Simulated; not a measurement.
# Magnetic order in a calculation of LiNiPO₄

LiNiPO₄, orthorhombic, space group Pnma (No. 62). Collinear spins, PBEsol+U. Red arrows stand for moments up, blue ones for moments down; the arrows' direction in space is only a way to draw them. Other atoms are drawn small. Thin lines mark a cell that repeats in the calculation.

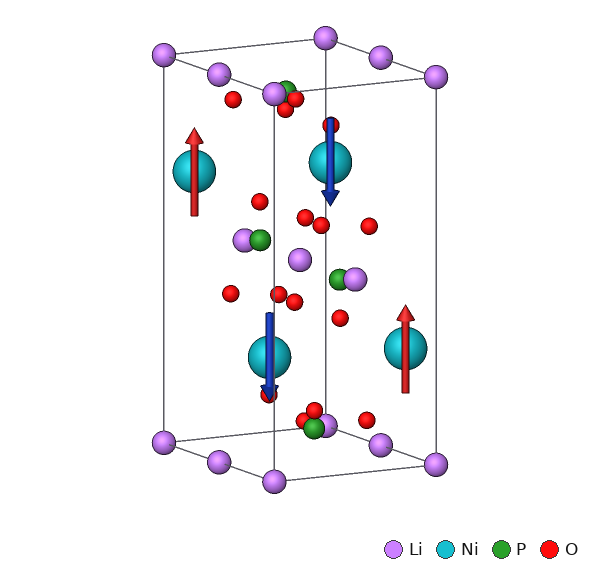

The Ni atoms carry 1.71 μB each, as the program attributes them to the atoms. Counted once each, as many moments point up as down, so the order is antiferromagnetic. Seen from any one Ni atom, all four Ni at 3.78 Å are antiparallel; both Ni at 4.68 Å are parallel; both Ni at 5.37 Å are parallel. Whether this order is the lowest in energy takes runs of other orders to tell.

Measured cost: 3.8 s on 1 × NVIDIA GB200 with 32 threads of Arm Neoverse V2, shared host (SCF, PBEsol+U, spin-polarised, LiNiPO4, 28 atoms, k-mesh 4×4×6, cutoff 420 eV).
